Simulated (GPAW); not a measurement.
# Bands by layer and vacuum level of bilayer T-SnO2, part 2 of 3

How far below the vacuum do the levels of bilayer T-SnO2 lie, and where along the normal do they sit? Spin–orbit coupling is left out of the bands unless a step names it.

GPAW 26.7.0; DFT, LDA, PAW datasets of GPAW, plane waves, scalar-relativistic.

So far, gap on the k-mesh (eV): step 2 (the crystal that the slab is cut from) 1.95.

## 3. Relaxation

System of this step: SnO2. The cell holds 6 atoms: 4 O and 2 Sn. Its edges and angles: a = 3.231 Å, b = 3.231 Å, c = 22.427 Å, α = 90.0°, β = 90.0°, γ = 120.0°. It derives from SnO2. How the cell was made: sheets cut from a layered crystal; 2 sheets. Regions: L1, 1 atom (1 O); L2, 1 atom (1 Sn); L3, 1 atom (1 O); mid, 1 atom (1 O); rest, 2 atoms (1 Sn and 1 O). Vacuum lies along c.

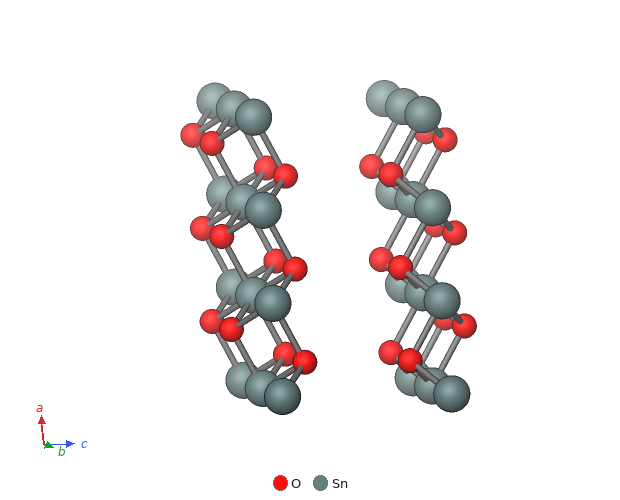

The cell of this step (oxygen red, tin teal). 3×2×1 cells are drawn. Some periodic images of atoms are drawn too.

The cut or typed positions aren't at rest, and spectra shift with geometry, so the relaxation comes first.

run.py

```python
import json
import numpy as np
from ase import Atoms
from ase.parallel import paropen
from gpaw import GPAW, PW, FermiDirac, Mixer, MixerDif, setup_paths
from ase.constraints import FixAtoms
from ase.optimize import BFGS

atoms = Atoms(['O', 'Sn', 'O', 'O', 'Sn', 'O'],
              cell=[[3.230576, 0.0, 0.0], [-1.615288, 2.797761, 0.0], [0.0, 0.0, 22.426885]],
              scaled_positions=[[0.666667, 0.333333, 0.66558], [0.0, 0.0, 0.620286], [0.333333, 0.666667, 0.574992], [0.333333, 0.666667, 0.425008], [0.0, 0.0, 0.379714], [0.666667, 0.333333, 0.33442]],
              pbc=(True, True, True))
params = dict(mode=PW(500),
              xc='LDA',
              kpts={'size': (6, 6, 1), 'gamma': True},
              occupations=FermiDirac(0.02),
              nbands=-8,
              maxiter=200,
              txt='gs.txt',
              mixer=Mixer(0.05, 8, 80))
atoms.calc = calc = GPAW(**params)
opt = BFGS(atoms, trajectory='relax.traj', logfile='relax.log')
done = opt.run(fmax=0.03, steps=45)
atoms.get_potential_energy()
ef = calc.get_fermi_level()
nk, ns = len(calc.get_ibz_k_points()), calc.get_number_of_spins()
out = dict(free=atoms.get_potential_energy(force_consistent=True), ef=ef, nel=calc.get_number_of_electrons(), cell=atoms.cell[:], frac=atoms.get_scaled_positions(wrap=False),
           eig=[[calc.get_eigenvalues(k, s) for k in range(nk)] for s in range(ns)], forces=atoms.get_forces(apply_constraint=False), done=bool(done))
out['v'] = calc.get_electrostatic_potential().mean(axis=(0, 1))
with paropen('out.json', 'w') as f:
    json.dump(out, f, default=lambda a: a.tolist())
```

The run is started by

```
OMP_NUM_THREADS=1 mpirun -n 4 gpaw python run.py > run.log
```

Numbers of over 12 decimals in the logs are rounded to 6 here.

The log of the run:

```text
__  _  _
 | _ |_)|_||  |
 |__||  | ||/\| - 26.7.0

units:  Angstrom and eV
cores:  4
OpenMP: True

Versions:

Paths:

Git-hashes:

OMP_NUM_THREADS: 1

Environment variables:
  GPAW_CPUPY:          False
  GPAW_DEBUG:          False
  GPAW_MPI_BACKEND:    cgpaw
  GPAW_MPI_OPTIONS:    None
  GPAW_NO_C_EXTENSION: False
  GPAW_NO_GPU_MPI:     False
  GPAW_TRACE:          False
  GPAW_USE_GPUS:       False

Input parameters:
  mode=PW(ecut=500.0),
  kpts=MonkhorstPack(size=(6, 6, 1), gamma=True),
  maxiter=200,
  mixer=Pulay(name='pulay', nmaxold=8, beta=0.05, weight=80, sigma=0.015, g_ss=None),
  nbands=-8,
  occupations=Occupations(name='fermi-dirac', width=0.02, fixmagmom=False),
  xc=XC(name='LDA')

Diagonalizing LCAO Hamiltonian
Converting LCAO to pw mode

            O

       SnO

         O

       Sn
            O

Atoms  # Å, Bohr magnetons
|   | symbol |         x |        y |         z |    initial magnetic moments |
|---|--------|-----------|----------|-----------|-----------------------------|
| 0 |      O |  1.615290 | 0.932586 | 14.926886 | ( 0.0000,  0.0000,  0.0000) |
| 1 |     Sn |  0.000000 | 0.000000 | 13.911083 | ( 0.0000,  0.0000,  0.0000) |
| 2 |      O | -0.000002 | 1.865175 | 12.895279 | ( 0.0000,  0.0000,  0.0000) |
| 3 |      O | -0.000002 | 1.865175 |  9.531606 | ( 0.0000,  0.0000,  0.0000) |
| 4 |     Sn |  0.000000 | 0.000000 |  8.515802 | ( 0.0000,  0.0000,  0.0000) |
| 5 |      O |  1.615290 | 0.932586 |  7.499999 | ( 0.0000,  0.0000,  0.0000) |

Unit cell  # Å
| periodic |         x |        y |         z |   lengths |     angles |
|----------|-----------|----------|-----------|-----------|------------|
|      yes |  3.230576 | 0.000000 |  0.000000 |  3.230576 |  90.000000 |
|      yes | -1.615288 | 2.797761 |  0.000000 |  3.230576 |  90.000000 |
|      yes |  0.000000 | 0.000000 | 22.426885 | 22.426885 | 119.999999 |

Number of symmetries: 2
Symmetry operations  # r_c * U_cc + t_c -> r_c
|   | kind |            matrix            |
|---|------|------------------------------|
| 0 |  E   |  1, 0, 0,  0, 1, 0,  0, 0, 1 |
| 1 |  σ   |  1, 0, 0,  0, 1, 0,  0, 0,-1 |

BZ-sampling:
  Number of BZ points: 36
  Number of IBZ points: 20

  Monkhorst-Pack size: [6, 6, 1]
  Monkhorst-Pack shift: [0.083333, 0.083333, 0.0]

K-points  # in reciprocal-cell coordinates
|     |                                coordinates |     weight |
|-----|--------------------------------------------|------------|
|   0 | (  0.00000000,   0.00000000,   0.00000000) | 0.02777778 |
|   1 | (  0.00000000,   0.16666667,   0.00000000) | 0.05555556 |
|   2 | (  0.00000000,   0.33333333,   0.00000000) | 0.05555556 |
|   3 | (  0.00000000,   0.50000000,   0.00000000) | 0.02777778 |
|   4 | (  0.16666667,  -0.33333333,   0.00000000) | 0.05555556 |
|   5 | (  0.16666667,  -0.16666667,   0.00000000) | 0.05555556 |
|   6 | (  0.16666667,   0.00000000,   0.00000000) | 0.05555556 |
|   7 | (  0.16666667,   0.16666667,   0.00000000) | 0.05555556 |
|   8 | (  0.16666667,   0.33333333,   0.00000000) | 0.05555556 |
|   9 | (  0.16666667,   0.50000000,   0.00000000) | 0.05555556 |
| ... |                                            |            |
|  19 | (  0.50000000,   0.50000000,   0.00000000) | 0.02777778 |

Plane wave coefficients: 5176
Cutoff: 500.0 eV

Spin-components: 1 (collinear spins)
Bands:           34
Projectors:      32
Spin-degeneracy: 2
Datatype:        complex128

  Storage: CPU
  Wave functions: 55_520_640 bytes (13_880_160 per core)
  Projectors: 42_456_960 bytes (10_614_240 per core)

Parallelization:
  kpt:    4
  domain: 1
  band:   1

Density:
  Valence electrons: 52.0
  Components: 1
  Grid points: [ 18  18 120]
  Charge: 0.0  # |e|

Potential:
  Grid points: [ 18  18 120]

species:
  O:
    name:    Oxygen
    Z:       8.0
    valence: 6
    core:    2
    charge:  0.0  # [|e|]
    file:    O.LDA.gz
    compensation charges:
      type: gauss
      rc: 0.21  # [Å]
      lmax: 2
    cutoffs:
      filter: 1.17  # [Å]
      core: 0.83  # [Å]
    projectors
    | kind |    occ | energy [eV] | rcut [Å] |
    |------|--------|-------------|----------|
    |   2s |  2.000 |     -23.752 |    0.688 |
    |   2p |  4.000 |      -9.195 |    0.598 |
    |    s |        |       3.459 |    0.688 |
    |    p |        |      18.016 |    0.598 |
    |    d |        |       0.000 |    0.619 |

    Using partial waves for O as LCAO basis

  Sn:
    name:    Tin
    Z:       50.0
    valence: 14
    core:    36
    charge:  0.0  # [|e|]
    file:    Sn.LDA.gz
    compensation charges:
      type: gauss
      rc: 0.38  # [Å]
      lmax: 2
    cutoffs:
      filter: 2.23  # [Å]
      core: 2.35  # [Å]
    projectors
    | kind |    occ | energy [eV] | rcut [Å] |
    |------|--------|-------------|----------|
    |   5s |  2.000 |     -10.799 |    1.201 |
    |   5p |  2.000 |      -3.869 |    1.270 |
    |   4d | 10.000 |     -25.910 |    1.185 |
    |    s |        |      16.413 |    1.201 |
    |    p |        |      23.342 |    1.270 |
    |    d |        |       1.302 |    1.185 |

    Using partial waves for Sn as LCAO basis

Reference energy: -343842.805895  # eV

eigensolver:
  PPCG
  Converge bands: occupied
  niter=2

density mixing:
  Pulay-Mixer
  Linear mixing parameters: 0.05
  Old densities: 8
  Fourier metric: weight=80, sigma=0.015

occupation numbers:
  Fermi-Dirac:
    width: 0.0200  # eV

poisson solver:
  ecut: 4000.0  # eV

xc functional:
  name: None

Initialization done in: 3.552 s

convergence criteria:
- Maximum [total energy] change in last 3 cyles: 0.0005 eV / valence electron
- Maximum integral of absolute [dens]ity change: 0.0001 electrons / valence electron
- Maximum integral of absolute [eigenst]ate change: 4e-08 eV^2 / valence electron
maximum number of iterations: 200

SCF iterations
|iter     |     time |      energy | eigst |  dens |
|---------|----------|-------------|-------|-------|
|iter:   1|       0s |  -45.679597 | +0.25 |       |
|iter:   2|       1s |  -44.280445 | -1.29 | -0.90 |
|iter:   3|       2s |  -40.749571 | -0.69 | -0.96 |
|iter:   4|       4s |  -40.727071 | -1.56 | -1.35 |
|iter:   5|       5s |  -40.546885 | -2.14 | -1.49 |
|iter:   6|       6s |  -40.547007 | -3.32 | -2.34 |
|iter:   7|       7s |  -40.545317c| -4.55 | -2.57 |
|iter:   8|       9s |  -40.545342c| -4.60 | -2.80 |
|iter:   9|      10s |  -40.545223c| -5.28 | -3.07 |
|iter:  10|      11s |  -40.545222c| -6.57 | -3.39 |
|iter:  11|      12s |  -40.545161c| -5.60 | -3.42 |
|iter:  12|      14s |  -40.545161c| -7.43c| -4.21c|

Converged in 12 steps
[...]
Forces  # eV/Ang
|        x |        y |        z |
|----------|----------|----------|
| -0.00002 |  0.00001 | -0.67842 |  # O    0
|  0.00000 | -0.00000 |  0.00041 |  # Sn   1
|  0.00002 | -0.00001 |  0.66627 |  # O    2
|  0.00002 | -0.00001 | -0.66627 |  # O    3
|  0.00000 | -0.00000 | -0.00041 |  # Sn   4
| -0.00002 |  0.00001 |  0.67842 |  # O    5

Force computation time: 0.178  # s

            O

       SnO

         O

       Sn
            O

Atoms  # Å, Bohr magnetons
|   | symbol |        x |         y |         z |    initial magnetic moments |
|---|--------|----------|-----------|-----------|-----------------------------|
| 0 |      O | 1.615288 |  0.932587 | 14.854937 | ( 0.0000,  0.0000,  0.0000) |
| 1 |     Sn | 0.000000 | -0.000000 | 13.911053 | ( 0.0000,  0.0000,  0.0000) |
| 2 |      O | 0.000000 |  1.865174 | 12.965999 | ( 0.0000,  0.0000,  0.0000) |
| 3 |      O | 0.000000 |  1.865174 |  9.460886 | ( 0.0000,  0.0000,  0.0000) |
| 4 |     Sn | 0.000000 | -0.000000 |  8.515832 | ( 0.0000,  0.0000,  0.0000) |
| 5 |      O | 1.615288 |  0.932587 |  7.571948 | ( 0.0000,  0.0000,  0.0000) |

Unit cell  # Å
| periodic |         x |        y |         z |   lengths |     angles |
|----------|-----------|----------|-----------|-----------|------------|
|      yes |  3.230576 | 0.000000 |  0.000000 |  3.230576 |  90.000000 |
|      yes | -1.615288 | 2.797761 |  0.000000 |  3.230576 |  90.000000 |
|      yes |  0.000000 | 0.000000 | 22.426885 | 22.426885 | 119.999999 |

Initialization done in: 0.256 s

convergence criteria:
- Maximum [total energy] change in last 3 cyles: 0.0005 eV / valence electron
- Maximum integral of absolute [dens]ity change: 0.0001 electrons / valence electron
- Maximum integral of absolute [eigenst]ate change: 4e-08 eV^2 / valence electron
maximum number of iterations: 200

SCF iterations
|iter     |     time |      energy | eigst |  dens |
|---------|----------|-------------|-------|-------|
|iter:   1|      29s |  -41.195753 | -1.24 |       |
|iter:   2|      30s |  -41.068114 | -2.70 | -1.82 |
|iter:   3|      32s |  -40.795476 | -1.63 | -1.89 |
|iter:   4|      33s |  -40.688129 | -2.32 | -2.13 |
|iter:   5|      34s |  -40.665577 | -2.76 | -2.40 |
|iter:   6|      35s |  -40.652991 | -2.95 | -2.47 |
|iter:   7|      37s |  -40.649182c| -3.29 | -2.61 |
|iter:   8|      38s |  -40.648474c| -4.08 | -2.87 |
|iter:   9|      39s |  -40.648337c| -4.46 | -3.07 |
|iter:  10|      40s |  -40.648149c| -5.02 | -3.26 |
|iter:  11|      42s |  -40.648150c| -6.79 | -3.79 |
|iter:  12|      43s |  -40.648152c| -6.60 | -3.80 |
|iter:  13|      44s |  -40.648140c| -6.26 | -3.75 |
|iter:  14|      46s |  -40.648140c| -7.06 | -4.44c|
|iter:  15|      46s |  -40.648140c| -8.05c| -4.58c|

Converged in 15 steps
SCF loop duration: 18.067 s (1.204 s/step)
Energy contributions relative to reference atoms: (reference = -343842.805895)

Energy contributions:
  Kinetic:          48.458782
  Coulomb:         -41.292379
  Zero:             -0.599990
  External:          0.000000
  Xc:              -47.214552
  Entropy:          -0.000000
  Spinorbit:         0.000000
  ----------------------------
  Free energy:     -40.648140
  Extrapolated:    -40.648140

dipole moment: (-32.042025, 18.499447, -0.000152)  # |e|*Ang

Fermi level: -1.658
Eigenvalues  # (at kpt = [0.000, 0.000, 0.000])
| band index |      eig [eV] | occ [0-2] |
|------------|---------------|-----------|
[...]
|        ... |               |           |
[...]
Gap: 2.326 eV
Transition (v -> c):
  (s=0, k=8, n=25, [0.17, 0.33, 0.00]) -> (s=0, k=0, n=26, [0.00, 0.00, 0.00])
Direct/indirect transitions are different
Direct gap: 3.004 eV
Transition at: (s=0, k=0, n=25, [0.00, 0.00, 0.00])

Forces  # eV/Ang
|        x |        y |        z |
|----------|----------|----------|
| -0.00000 |  0.00000 |  0.09023 |  # O    0
|  0.00000 | -0.00000 | -0.01554 |  # Sn   1
|  0.00000 | -0.00000 | -0.09422 |  # O    2
|  0.00000 | -0.00000 |  0.09422 |  # O    3
|  0.00000 | -0.00000 |  0.01554 |  # Sn   4
| -0.00000 |  0.00000 | -0.09023 |  # O    5

Force computation time: 0.185  # s

            O

       SnO

         O

       Sn
            O

Atoms  # Å, Bohr magnetons
|   | symbol |         x |         y |         z |    initial magnetic moments |
|---|--------|-----------|-----------|-----------|-----------------------------|
| 0 |      O |  1.615288 |  0.932587 | 14.862188 | ( 0.0000,  0.0000,  0.0000) |
| 1 |     Sn |  0.000000 | -0.000000 | 13.910854 | ( 0.0000,  0.0000,  0.0000) |
| 2 |      O | -0.000000 |  1.865174 | 12.958807 | ( 0.0000,  0.0000,  0.0000) |
| 3 |      O | -0.000000 |  1.865174 |  9.468078 | ( 0.0000,  0.0000,  0.0000) |
| 4 |     Sn |  0.000000 | -0.000000 |  8.516031 | ( 0.0000,  0.0000,  0.0000) |
| 5 |      O |  1.615288 |  0.932587 |  7.564697 | ( 0.0000,  0.0000,  0.0000) |

Unit cell  # Å
| periodic |         x |        y |         z |   lengths |     angles |
|----------|-----------|----------|-----------|-----------|------------|
|      yes |  3.230576 | 0.000000 |  0.000000 |  3.230576 |  90.000000 |
|      yes | -1.615288 | 2.797761 |  0.000000 |  3.230576 |  90.000000 |
|      yes |  0.000000 | 0.000000 | 22.426885 | 22.426885 | 119.999999 |

Initialization done in: 0.253 s

convergence criteria:
- Maximum [total energy] change in last 3 cyles: 0.0005 eV / valence electron
- Maximum integral of absolute [dens]ity change: 0.0001 electrons / valence electron
- Maximum integral of absolute [eigenst]ate change: 4e-08 eV^2 / valence electron
maximum number of iterations: 200

SCF iterations
|iter     |     time |      energy | eigst |  dens |
|---------|----------|-------------|-------|-------|
|iter:   1|      48s |  -40.656571c| -3.07 |       |
|iter:   2|      49s |  -40.654957c| -4.65 | -2.76 |
|iter:   3|      50s |  -40.651538c| -3.61 | -2.83 |
|iter:   4|      51s |  -40.650266c| -3.94 | -3.04 |
|iter:   5|      53s |  -40.649666c| -4.09 | -3.19 |
|iter:   6|      54s |  -40.649474c| -4.74 | -3.42 |
|iter:   7|      55s |  -40.649464c| -6.09 | -3.68 |
|iter:   8|      56s |  -40.649454c| -5.79 | -3.80 |
|iter:   9|      57s |  -40.649452c| -6.75 | -4.17c|
|iter:  10|      59s |  -40.649452c| -7.40c| -4.30c|

Converged in 10 steps
SCF loop duration: 12.053 s (1.205 s/step)
Energy contributions relative to reference atoms: (reference = -343842.805895)

Energy contributions:
  Kinetic:          47.095257
  Coulomb:         -40.231184
  Zero:             -0.589326
  External:          0.000000
  Xc:              -46.924199
  Entropy:          -0.000000
  Spinorbit:         0.000000
  ----------------------------
  Free energy:     -40.649452
  Extrapolated:    -40.649452

dipole moment: (-32.044832, 18.501199, 0.000635)  # |e|*Ang

Fermi level: -1.924
Eigenvalues  # (at kpt = [0.000, 0.000, 0.000])
| band index |      eig [eV] | occ [0-2] |
|------------|---------------|-----------|
[...]
|        ... |               |           |
[...]
|         26 |        -1.242 |     0.000 |
|         27 |        -0.889 |     0.000 |
|         28 |         1.996 |     0.000 |
|         29 |         2.180 |     0.000 |
|         30 |         4.489 |     0.000 |
|         31 |         4.676 |     0.000 |
|         32 |         7.486 |     0.000 |
|         33 |         7.486 |     0.000 |

Gap: 2.316 eV
Transition (v -> c):
  (s=0, k=8, n=25, [0.17, 0.33, 0.00]) -> (s=0, k=0, n=26, [0.00, 0.00, 0.00])
Direct/indirect transitions are different
Direct gap: 2.974 eV
Transition at: (s=0, k=0, n=25, [0.00, 0.00, 0.00])

Forces  # eV/Ang
|        x |        y |        z |
|----------|----------|----------|
| -0.00000 |  0.00000 |  0.00243 |  # O    0
| -0.00000 |  0.00000 | -0.00893 |  # Sn   1
|  0.00000 | -0.00000 | -0.00935 |  # O    2
|  0.00000 | -0.00000 |  0.00935 |  # O    3
| -0.00000 |  0.00000 |  0.00893 |  # Sn   4
| -0.00000 |  0.00000 | -0.00243 |  # O    5

Force computation time: 0.175  # s
```

Elapsed: 66 s, on 4 MPI ranks of AMD EPYC 7R32 (Zen 2), shared host; 4.4 min of CPU time.

Relaxation path:

```
step  energy less that of the first step (eV)  largest force (eV/Å)
   1                                   0.0000                0.8059
   2                                  -0.0336                0.6784
   3                                  -0.1030                0.0942
   4                                  -0.1043                0.0094
```

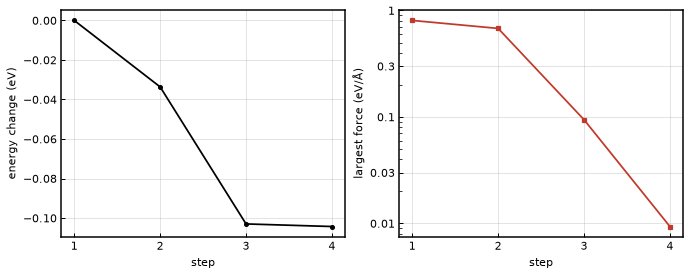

Energy and largest force along the relaxation.

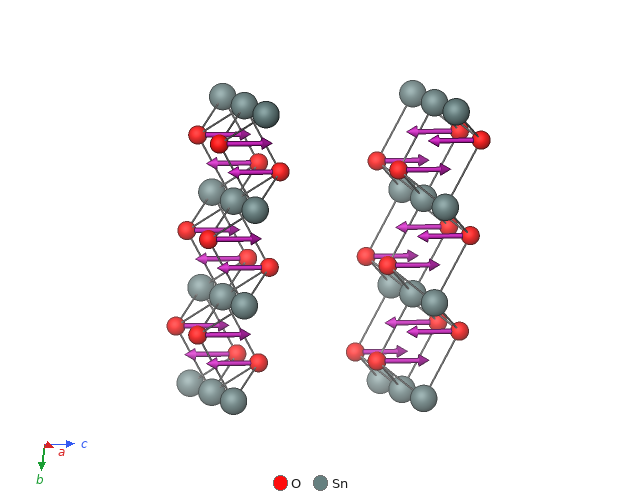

Displacements in the relaxation, exaggerated; the longest in the cell stands for 0.06 Å. 2×3×1 cells are drawn. Some periodic images of atoms are drawn too.

The atoms that moved most (Å):

```
atom     dx     dy      dz  length
  O1  0.000  0.000  -0.065   0.065
  O6  0.000  0.000   0.065   0.065
  O3  0.000  0.000   0.064   0.064
  O4  0.000  0.000  -0.064   0.064
```

The relaxed structure:

```xyz
6
Lattice="3.2306 0.0000 0.0000 -1.6153 2.7978 0.0000 0.0000 0.0000 22.4269" Properties=species:S:1:pos:R:3
O     1.6153    0.9326   14.8622
Sn    0.0000    0.0000   13.9109
O     0.0000    1.8652   12.9588
O     0.0000    1.8652    9.4681
Sn    0.0000    0.0000    8.5160
O     1.6153    0.9326    7.5647
```

A gap read on the k-mesh alone can miss the band edges.

Numbers from this step:

```yaml
free_energy: -40.65 eV
fermi_energy: -1.924 eV
gap_on_the_k_mesh: 2.316 eV
ionisation_potential_upper_face: 8.395 eV
upper_vacuum_level_less_the_lowest_empty_level_kohn_sham_affinity: 6.079 eV
ionisation_potential_lower_face: 8.395 eV
```

The relaxation ends 17 meV an atom lower, with a reported largest force of 0.0094 eV/Å.

[end of part 2 of 3]

[Logs are printed without paths, hosts, clocks, repeated set-up lines and the standing remarks that a program may print on its own settings, such as how far it seeks lower states.]

[Hosts, paths, dates, database ids (printed as entryN), source tags and the programs' standing remarks are cut or masked in the printed files.]

[Maps of the electrostatic potential energy from the unnamed code leave out the sawtooth potential of an applied field or a dipole correction, so their vacuum need not be flat; work functions include it.]
